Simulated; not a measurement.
# PbO (Massicot): the dielectric response by several routes

Aim: the electronic dielectric constant of PbO (Massicot) by perturbation theory, a sum over states and the RPA step of G0W0.

Main program and level: unnamed code; linear response on r2SCAN, plane waves, PAW.

**1. Starting point**

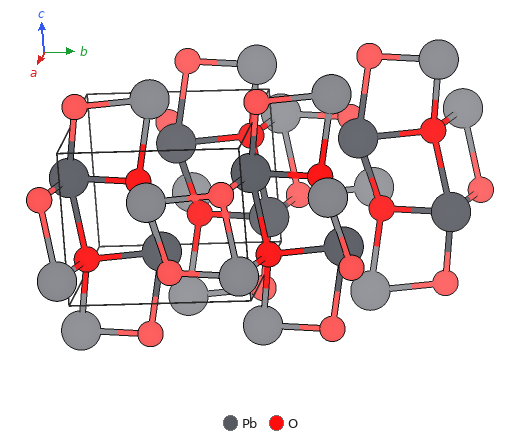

The cell as given, slightly off an axis (lead dark grey, oxygen red). 1×2×1 cells are drawn. Some periodic images of atoms are drawn too.

The cell and positions come from the Crystallography Open Database and are kept as given unless a step says otherwise. Spin-orbit coupling is left out unless a step names it.

**2. Response to a homogeneous field**

The response to a uniform field gives ε∞, a yardstick for the screening that GW builds on its mesh.

This step: dielectric response by perturbation theory, r2SCAN, plane waves, PAW; PAW set soft_1.

The input, input.yaml:

```yaml
crystal:
  lattice:
    - [5.8931, 0.0, 0.0]
    - [0.0, 5.4904, 0.0]
    - [0.0, 0.0, 4.7528]
  atoms:
    - { symbol: Pb, position: [0.2297, 0.9884, 0.25] }
    - { symbol: Pb, position: [0.7703, 0.0116, 0.75] }
    - { symbol: Pb, position: [0.2297, 0.5116, 0.75] }
    - { symbol: Pb, position: [0.7703, 0.4884, 0.25] }
    - { symbol: O, position: [0.8653, 0.0917, 0.25] }
    - { symbol: O, position: [0.1347, 0.9083, 0.75] }
    - { symbol: O, position: [0.8653, 0.4083, 0.75] }
    - { symbol: O, position: [0.1347, 0.5917, 0.25] }
kpoints:
  mp_grid: { grid: [4, 4, 4] }
hamiltonian:
  xc: r2scan
  pseudopotentials: { kind: paw, paw: { folder: soft_1 } }
scf:
  occupations: { method: fixed }
dielectric: {}
```

Launch:

```
> dft run input.yaml --threads 2 --pin off --max-ram 92160MiB --backend cuda --events-out ev --progress --plain --runs-dir out --devices 1 --max-vram 13GiB
```

Numbers of over 12 decimals in the logs are rounded to 6 here.

The log of the run:

```text
GPUs: using 1 of 1 available (devices: 1).
Engine: dft, x86_64-unknown-linux-gnu
Pseudopotentials: kind: paw
Pseudopotential: Pb, paw, valence charge 14, recommended cutoff 500 eV (meta_gga), soft_1/Pb.paw
Pseudopotential: O, paw, valence charge 6, recommended cutoff 500 eV (meta_gga), soft_1/O.paw
Functional definition: r2SCAN
  parameter k0 = 0.174
  parameter k1 = 0.065
  parameter a1 = 4.9479
  exchange = r2scan_x(k0 = k0, k1 = k1, a1 = a1)
  correlation = r2scan_c
device memory: the entry about to start is reckoned to put 2.5 GiB on a device that reports 47.5 GiB free (of which the cap on the GPU budget leaves the run 13.0 GiB)
GPU FFT provider: cuFFT
GPU libraries: cuBLAS 13.8.2, cuFFT 12.4.0, cuSOLVER 12.3.4
Crystal: 8 atoms, lattice volume = 153.779 Å³
Basis set: ecut = 500 eV, 3869 PW (Γ), exchange–correlation on 180×192×144 points (64 copies of the dense FFT grid, shifted against one another)
Bands: 48, of which v1, the nominal top of the filled ones, is band 40 counted from 1 (39 counted from 0)
Symmetry: 8 space group operations
k-points: 36 of 64 (irreducible under 1 space group operation, time reversal used)
Non-local potential: Pb, projectors of the file, l = 0: 2, l = 1: 2, l = 2: 2, l = 3: 1
Non-local potential: O, projectors of the file, l = 0: 2, l = 1: 2, l = 2: 1
PAW form: soft (Blöchl's): semilocal exchange-correlation on the pseudo side does not see the compensation charge
PAW frozen core: Pb, regenerated for the run's functional (the file was generated under x = pbe(κ = 0.804, μ = 0.219515), c = pbe(β = 0.066725))
PAW frozen core: O, regenerated for the run's functional (the file was generated under x = pbe(κ = 0.804, μ = 0.219515), c = pbe(β = 0.066725))
PAW one-centre angular grid: Pb, 590 points (default); XC on 160 Gauss nodes
PAW one-centre angular grid: O, 302 points (default); XC on 160 Gauss nodes
Initial density: superposition of atomic densities (chi_scale 0.1, normalization cell, long waves kept (reshape's long-wave potential 0.22 eV rms))
Initial wavefunctions: pseudopotential atomic-orbital guess
GPU buffer pool allocated for 77760 grid points (all kernels)
GPU transforms: local potential: pruned to the plane-wave sphere, on 45×45×36; band sums: pruned to the plane-wave sphere, on 45×48×36
Functional: x = r2scan, c = r2scan; τ floored in thin density (d = 2e-4 eV/Å³)
SCF iter   1: F=—  HF=-49965.755002 eV  |F-HF|=—  |Δ(HF+E_count)|=         —  Δρ=4.99e-2  dr2=4.32e0  dr2_τ=4.09e-1  ethr=3.10e-3  ⟨swp⟩=4.9  Hψ=6288  notcnv=0  defer=198
preconditioner: auto → Resta (q_TF=auto, 2.447 Å⁻¹)  ε∞=3.6  [insulator: Δε(μ)=3.061 eV  Ē_g=16.485 eV  n_scr=34 (ndim 8)  ℏωp=26.8 eV  f_vac=0.000  ε∞_Penn≈3.6]
SCF iter   2: F=—  HF=-49965.321801 eV  |F-HF|=—  |Δ(HF+E_count)|=   4.33e-1  Δρ=2.79e-2  dr2=7.82e-1  dr2_τ=1.15e-1  ethr=3.10e-3  ⟨swp⟩=2.0  Hψ=3605  notcnv=0  defer=161
SCF iter   3: F=—  HF=-49965.415656 eV  |F-HF|=—  |Δ(HF+E_count)|=   9.39e-2  Δρ=1.17e-2  dr2=2.41e-1  dr2_τ=1.66e-2  ethr=9.77e-4  ⟨swp⟩=3.0  Hψ=3000  notcnv=0  defer=205
SCF iter   4: F=—  HF=-49965.432613 eV  |F-HF|=—  |Δ(HF+E_count)|=   1.70e-2  Δρ=3.33e-3  dr2=1.07e-2  dr2_τ=9.68e-4  ethr=3.01e-4  ⟨swp⟩=2.8  Hψ=3421  notcnv=0  defer=210
SCF iter   5: F=—  HF=-49965.438745 eV  |F-HF|=—  |Δ(HF+E_count)|=   6.13e-3  Δρ=5.43e-4  dr2=3.29e-4  dr2_τ=1.88e-5  ethr=1.34e-5  ⟨swp⟩=2.9  Hψ=2442  notcnv=0  defer=210
SCF iter   6: F=—  HF=-49965.439089 eV  |F-HF|=—  |Δ(HF+E_count)|=   3.44e-4  Δρ=1.04e-4  dr2=1.84e-5  dr2_τ=2.02e-6  ethr=4.12e-7  ⟨swp⟩=2.1  Hψ=2696  notcnv=0  defer=210
SCF iter   7: F=—  HF=-49965.438967 eV  |F-HF|=—  |Δ(HF+E_count)|=   1.22e-4  Δρ=3.05e-5  dr2=9.72e-7  dr2_τ=7.79e-8  ethr=2.30e-8  ⟨swp⟩=2.0  Hψ=2906  notcnv=0  defer=201
SCF iter   8: F=—  HF=-49965.439220 eV  |F-HF|=—  |Δ(HF+E_count)|=   2.53e-4  Δρ=5.81e-6  dr2=7.09e-8  dr2_τ=4.37e-9  ethr=1.21e-9  ⟨swp⟩=2.1  Hψ=2818  notcnv=0  defer=169
SCF iter   9: F=—  HF=-49965.439220 eV  |F-HF|=—  |Δ(HF+E_count)|=   3.18e-8  Δρ=1.71e-6  dr2=4.54e-9  dr2_τ=3.47e-10  ethr=8.87e-11  ⟨swp⟩=2.0  Hψ=2909  notcnv=0  defer=171
SCF iter  10: F=—  HF=-49965.439220 eV  |F-HF|=—  |Δ(HF+E_count)|=  5.82e-10  Δρ=3.91e-7  dr2=2.73e-10  dr2_τ=1.29e-11  ethr=5.67e-12  ⟨swp⟩=2.0  Hψ=2894  notcnv=0  defer=171
SCF iter  11: F=-49965.439220 eV  HF=-49965.439220 eV  |F-HF|=2.18e-11  |Δ(HF+E_count)|=  1.75e-10  Δρ=1.53e-7  dr2=3.49e-11  dr2_τ=2.80e-12  ethr=1.00e-12  ⟨swp⟩=11.6  Hψ=8064  notcnv=0
SCF 1 converged in 11 iterations: F = -49965.439220 eV  dr2 = 3.49e-11
  greatest PAW one-centre occupation: 0.982 electrons in one spin orbital (limit 2), on the Pb atom at site 3 (counted from 0), in its partial waves of l = 2
the response reads at least the filled bands of the reference SCF and the lowest empty band at each k-point, and that SCF's band table does not vouch for those bands. The notice of the band table in this run's record says why
device memory: the entry about to start is reckoned to put 0.1 GiB (of the 0.2 GiB reckoned in all, the device holds 0.1 GiB already) on a device that reports 37.7 GiB free (of which the cap on the GPU budget leaves the run 12.9 GiB)
device memory: the entry about to start is reckoned to put 5.2 GiB (of the 5.3 GiB reckoned in all, the device holds 0.1 GiB already) on a device that reports 35.4 GiB free (of which the cap on the GPU budget leaves the run 12.9 GiB)
DFPT response loops at Γ: preconditioner auto → Resta (q_TF=auto, 2.447 Å⁻¹)  ε∞=4.6 (no band partly filled); β = 1.00, the filter's whole step (`scf.mixing.beta` (0.50) is not read by the response loops at its default; to damp them type it under 1.00, their step now; it binds the ground state too); Broyden in place of MSR1
── the response to a field inside a basis, on 6×6×8 k-points: an SCF that follows is theirs, and a resumed run solves both again ──
device memory: the entry about to start is reckoned to put 0.9 GiB on a device that reports 35.1 GiB free (of which the cap on the GPU budget leaves the run 12.9 GiB)
GPU FFT provider: cuFFT
GPU libraries: cuBLAS 13.8.2, cuFFT 12.4.0, cuSOLVER 12.3.4
Bands: 41, of which v1, the nominal top of the filled ones, is band 40 counted from 1 (39 counted from 0)
k-points: 36 of 288
Initial density: handed on by an earlier stage of this run
Initial wavefunctions: pseudopotential atomic-orbital guess (no wavefunctions were taken with the density)
GPU buffer pool allocated for 77760 grid points (all kernels)
GPU transforms: band sums: pruned to the plane-wave sphere, on 45×48×36
Eigensolver: Dense (36 Hₖ)
SCF iter   1: F=—  HF=-49965.230283 eV  |F-HF|=—  |Δ(HF+E_count)|=         —  Δρ=4.43e-4  dr2=9.95e-5  dr2_τ=6.72e-5  ethr=1.00e-1
preconditioner: auto → Resta (q_TF=auto, 2.447 Å⁻¹)  ε∞=4.5  [insulator: Δε(μ)=2.624 eV  Ē_g=14.398 eV  n_scr=34 (ndim 8)  ℏωp=26.8 eV  f_vac=0.008  ε∞_Penn≈4.5]
SCF iter   2: F=—  HF=-49965.230370 eV  |F-HF|=—  |Δ(HF+E_count)|=   8.65e-5  Δρ=2.26e-4  dr2=1.77e-5  dr2_τ=9.29e-6  ethr=1.24e-7
SCF iter   3: F=—  HF=-49965.230392 eV  |F-HF|=—  |Δ(HF+E_count)|=   2.21e-5  Δρ=7.13e-5  dr2=3.57e-6  dr2_τ=1.06e-6  ethr=2.21e-8
SCF iter   4: F=—  HF=-49965.230394 eV  |F-HF|=—  |Δ(HF+E_count)|=   2.06e-6  Δρ=1.64e-5  dr2=4.35e-7  dr2_τ=3.42e-8  ethr=4.46e-9
SCF iter   5: F=-49965.230394 eV  HF=-49965.230394 eV  |F-HF|=4.63e-9  |Δ(HF+E_count)|=   6.90e-8  Δρ=4.27e-6  dr2=2.54e-8  dr2_τ=1.57e-9  ethr=5.44e-10
SCF 1 converged in 5 iterations: F = -49965.230394 eV  dr2 = 2.54e-8
  greatest PAW one-centre occupation: 0.982 electrons in one spin orbital (limit 2), on the Pb atom at site 2 (counted from 0), in its partial waves of l = 2
device memory: the entry about to start is reckoned to put 0.1 GiB (of the 0.2 GiB reckoned in all, the device holds 0.1 GiB already) on a device that reports 45.4 GiB free (of which the cap on the GPU budget leaves the run 12.8 GiB)
device memory: the entry about to start is reckoned to put 4.6 GiB on a device that reports 45.5 GiB free (of which the cap on the GPU budget leaves the run 12.9 GiB)
DFPT response loops at Γ: preconditioner auto → Resta (q_TF=auto, 2.447 Å⁻¹)  ε∞=4.8 (no band partly filled); β = 1.00, the filter's whole step (`scf.mixing.beta` (0.50) is not read by the response loops at its default; to damp them type it under 1.00, their step now; it binds the ground state too); Broyden in place of MSR1
SCF converged after 11 iterations
Free energy (F): -49965.439220 eV
Harris-Foulkes:  -49965.439220 eV  (|F-HF|=2.18e-11)
Internal energy: -49965.439220 eV  (E = F + TS)
E sigma→0 (E₀):  -49965.439220 eV
Fermi energy:    8.162619 eV
--- Per-component energies (eV) ---
  E_band       = -218.839712
  E_kinetic    = 1849.617531
  E_local      = -5967.423236  (includes V_loc(G=0)·N_el)
  E_nonlocal   = 1435.749892
  E_hartree    = 2348.444503
  E_xc         = -1058.815521
  E_vxc        = -1014.487167  (∫ρ·V_xc dr)
  E_paw        = -42341.208029  (= ΣΔE_a)
  E_vpaw       = -1288.587538  (= ΣTr[D̂ρ^β])
  E_aug_tail   = 0.000994  (compensation charges beyond the density's cutoff)
  E_vtau       = 69.401040  (kinetic-family band-sum trace: ∫τ·v_τ [+ j·A + Jᵃ·Aᵃ] dr)
  E_ewald      = -6235.538797
  E_core_change = 3.733443  (= ΣΔE_core)
  E_smearing   = -0.000000  (= −TS)
  E_closure    = -0.000000  (closes the sum)
  Σ components = -49965.439220   (vs F -49965.439220, Δ=0.00e0)
--- Band table (eV; the first three rows and the last of 36) ---
  k-point 0: bands = [... 36 lower, 6.8531, 6.8898, 7.7820, 8.1626, 11.9475, 12.5355, 13.1832, 14.0109, ... 4 higher]
  k-point 1: bands = [... 36 lower, 6.8995, 7.3706, 7.5479, 8.1473, 12.1104, 12.9518, 13.0039, 13.7032, ... 4 higher]
  k-point 2: bands = [... 36 lower, 7.3004, 7.3004, 7.8921, 7.8921, 12.7651, 12.7651, 13.5771, 13.5771, ... 4 higher]
  k-point 35: bands = [... 36 lower, 7.6181, 7.6181, 7.6181, 7.6181, 11.0732, 11.0732, 11.0732, 11.0732, ... 4 higher]
--- Dielectric response (ions clamped): 3 representative field directions + reference, inside a basis on a mesh of 288 k-points (Σ response iterations 21) ---
  ε∞ (high-frequency dielectric tensor):
        5.813205     0.000000     0.000000
        0.000000     6.107130    -0.000000
        0.000000    -0.000000     6.655484
  Born effective charges Z* (e; rows j = field, columns β = displacement):
    site 0:
         2.45966    0.22662    0.00000
        -0.16923    2.84289   -0.00000
         0.00000    0.00000    3.46061
    site 1:
         2.45966    0.22662    0.00000
        -0.16923    2.84289   -0.00000
         0.00000    0.00000    3.46061
    site 2:
         2.45966   -0.22662    0.00000
         0.16923    2.84289    0.00000
         0.00000    0.00000    3.46061
    site 3:
         2.45966   -0.22662    0.00000
         0.16923    2.84289    0.00000
         0.00000    0.00000    3.46061
    site 4:
        -2.45966    0.54072   -0.00000
         1.01410   -2.84289   -0.00000
        -0.00000   -0.00000   -3.46061
    site 5:
        -2.45966    0.54072   -0.00000
         1.01410   -2.84289   -0.00000
        -0.00000   -0.00000   -3.46061
    site 6:
        -2.45966   -0.54072   -0.00000
        -1.01410   -2.84289    0.00000
        -0.00000    0.00000   -3.46061
    site 7:
        -2.45966   -0.54072   -0.00000
        -1.01410   -2.84289    0.00000
        -0.00000    0.00000   -3.46061
  Z* charge neutrality: 1.002e-2 e pre-enforcement
  solved inside a basis spanned on kpoints, on 6×6×8 k-points, its susceptibility summed on 8×8×8: ε∞ is read to err by 2.8e-2, Z* by 2.1e-2 e (field_mesh: kpoints solves on kpoints); Z* is corrected for what the basis lacks
```

It took 93 s on 1 × NVIDIA H100 80GB HBM3 (shared by 6 runs) with 2 threads of AMD EPYC 7R13 (Zen 3), shared host; peak memory 3.3 GiB; 2.1 min of CPU time.

This step gave:

| Property | Result |
| --- | --- |
| stated error of ε∞ | 0.028 |

One over ε∞ averages 0.16, under the quarter of exact exchange in PBE0, which by this rule of thumb may open the gap too far.

High-frequency dielectric tensor:

```
5.81 0.00 0.00
0.00 6.11 0.00
0.00 0.00 6.66
```

Born effective charge (e), principal values of the symmetric part by kind of site:

```tsv
atom	atoms with these values	low	middle	high	mean
Pb1	4	2.46	2.85	3.46	2.92
O5	4	-3.46	-3.45	-1.85	-2.92
```

In full for Pb1:

```
 2.46  0.23  0.00
-0.17  2.84  0.00
 0.00  0.00  3.46
```

**3. Independent-particle spectrum**

The independent-particle spectrum shows where the oscillator strength lies, before excitons and local fields.

This step: independent-particle optics on r2SCAN, plane waves, PAW; PAW set soft_1.

Edit input.yaml of step 2 so:

```diff
@@ -15,3 +15,3 @@
 kpoints:
-  mp_grid: { grid: [4, 4, 4] }
+  mp_grid: { grid: [4, 4, 6] }
 hamiltonian:
@@ -21,2 +21,4 @@
   occupations: { method: fixed }
-dielectric: {}
+  n_extra_bands: 105
+output:
+  optics: { e_range: [0, 25], de: 0.1, sigma: 0.2 }
```

The log of the run:

```text
[...]
GPUs: using 1 of 1 available (devices: 1).
[...]
GPU FFT provider: cuFFT
GPU libraries: cuBLAS 13.8.2, cuFFT 12.4.0, cuSOLVER 12.3.4
Crystal: 8 atoms, lattice volume = 153.779 Å³
Basis set: ecut = 500 eV, 3869 PW (Γ), exchange–correlation on 180×180×144 points (64 copies of the dense FFT grid, shifted against one another)
Bands: 145, of which v1, the nominal top of the filled ones, is band 40 counted from 1 (39 counted from 0)
Symmetry: 8 space group operations
[...]
k-points: 36 of 96
[...]
GPU buffer pool allocated for 72900 grid points (all kernels)
GPU transforms: local potential and band sums: pruned to the plane-wave sphere, on 45×45×36
[...]
SCF iter   1: F=—  HF=-49965.755220 eV  |F-HF|=—  |Δ(HF+E_count)|=         —  Δρ=5.01e-2  dr2=4.35e0  dr2_τ=4.10e-1  ethr=3.10e-3  ⟨swp⟩=4.4  Hψ=17884  notcnv=0  defer=3638
[...]
SCF iter  11: F=-49965.434695 eV  HF=-49965.434695 eV  |F-HF|=1.46e-11  |Δ(HF+E_count)|=  1.31e-10  Δρ=7.96e-8  dr2=8.82e-12  dr2_τ=7.09e-13  ethr=1.00e-12  ⟨swp⟩=17.1  Hψ=54099  notcnv=0
SCF 1 converged in 11 iterations: F = -49965.434695 eV  dr2 = 8.82e-12
[...]
Optics k sum: 0 of 36 k-points
Optics k sum: 2 of 36 k-points
[...]
Optics k sum: 36 of 36 k-points
[...]
SCF converged after 11 iterations
Free energy (F): -49965.434695 eV
[...]
Internal energy: -49965.434695 eV  (E = F + TS)
E sigma→0 (E₀):  -49965.434695 eV
Fermi energy:    8.163376 eV
[...]
--- Band table (eV; the first three rows and the last of 36) ---
  k-point 0: bands = [... 36 lower, 6.8546, 6.8904, 7.7828, 8.1634, 11.9479, 12.5363, 13.1837, 14.0113, ... 101 higher]
  k-point 1: bands = [... 36 lower, 6.8232, 7.3083, 7.5831, 8.1574, 12.0156, 12.7209, 13.0503, 13.9563, ... 101 higher]
  k-point 2: bands = [... 36 lower, 7.1502, 7.2018, 7.6454, 8.1264, 12.2618, 13.0593, 13.2641, 13.4119, ... 101 higher]
  k-point 35: bands = [... 36 lower, 7.6189, 7.6189, 7.6189, 7.6189, 11.0736, 11.0736, 11.0736, 11.0736, ... 101 higher]
```

It took 62 s on 1 × NVIDIA H100 80GB HBM3 (shared by 6 runs) with 2 threads; peak memory 3.3 GiB.

Numbers from this step:

- ε∞ without local fields (xx, yy, zz): 6.224, 6.313, 6.727
- electrons in the f-sum (xx, yy, zz): 78.14, 78.14, 77.27
- bands in the explicit sum (the static value is completed to all bands): 145

The sum gives ε∞ = 6.22, 6.31 and 6.73 without local fields.

The ε₂ has structure finer than the step of the table below, so its rows give means over 2 eV, whole bins alone (the curve runs from 0 to 25 eV). Peaks (eV: height): xx 4.5: 9.05, 6.7: 7.55; yy 5.0: 10.3; zz 4.1: 9.59.

Independent particles, no local fields, Gaussian width 0.2 eV. The ε₂ by photon energy; means over each step:

```tsv
photon energy (eV)	xx	yy	zz
2	0.0607	0.0432	0.382
4	6.51	6.55	7.82
6	6.16	6.72	5.74
8	4.69	3.83	4.29
10	2.02	2.62	2.59
12	1.58	1.53	1.18
14	1.38	1.41	1.41
16	0.833	0.990	1.11
18	0.701	0.665	0.657
20	0.829	0.772	0.678
22	0.707	0.677	0.697
24	0.768	0.701	0.655
```

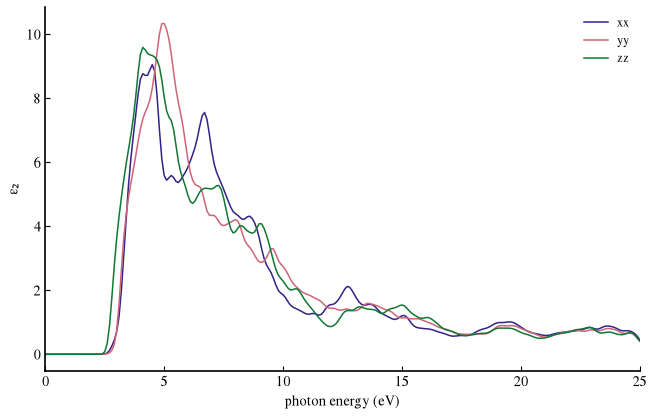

ε₂, plotted against photon energy.

The loss function has structure finer than the step of the table below, so its rows give means over 1 eV, whole bins alone (the curve runs from 0 to 25 eV). Peaks (eV: height): xx 11.0: 0.790, 15.6: 1.12, 20.2: 0.890; yy 17.1: 1.11, 20.5: 0.885; zz 11.9: 1.11, 17.3: 1.21, 20.0: 0.899.

Independent particles, no local fields, Gaussian width 0.2 eV. Table of loss function by photon energy; means over each step:

```tsv
photon energy (eV)	xx	yy	zz
2	8.9e-6	3.2e-6	6.0e-5
3	0.0107	0.0118	0.0231
4	0.0607	0.0531	0.0633
5	0.128	0.0865	0.116
6	0.127	0.161	0.182
7	0.156	0.224	0.185
8	0.223	0.250	0.247
9	0.261	0.323	0.256
10	0.478	0.364	0.389
11	0.742	0.526	0.580
12	0.540	0.669	0.891
13	0.538	0.644	0.598
14	0.727	0.648	0.642
15	0.876	0.814	0.652
16	1.08	0.922	0.866
17	0.917	1.07	1.17
18	0.570	0.792	0.852
19	0.582	0.623	0.702
20	0.815	0.816	0.861
21	0.694	0.719	0.628
22	0.590	0.609	0.575
23	0.636	0.675	0.734
24	0.830	0.851	0.809
```

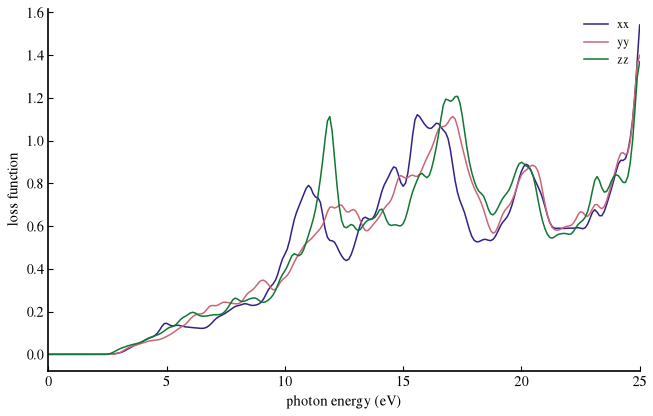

Loss function against photon energy.

(Continued in part 2 of 2.)

[Paths, hosts, dates, memory and timing lines, banners, echoed tables and standing remarks are left out of the program output.]

[Logs are printed without paths, hosts, clocks, repeated set-up lines and the standing remarks that a program may print on its own settings, such as how far it seeks lower states.]

[Runs of the session that timed out or met a known fault of the program may be left out.]

[Cells called generated may have been cut or substituted from an entry of the Crystallography Open Database or the Materials Project.]

[Hosts, paths, dates, database ids (printed as entryN), source tags and the programs' standing remarks are cut or masked in the printed files.]
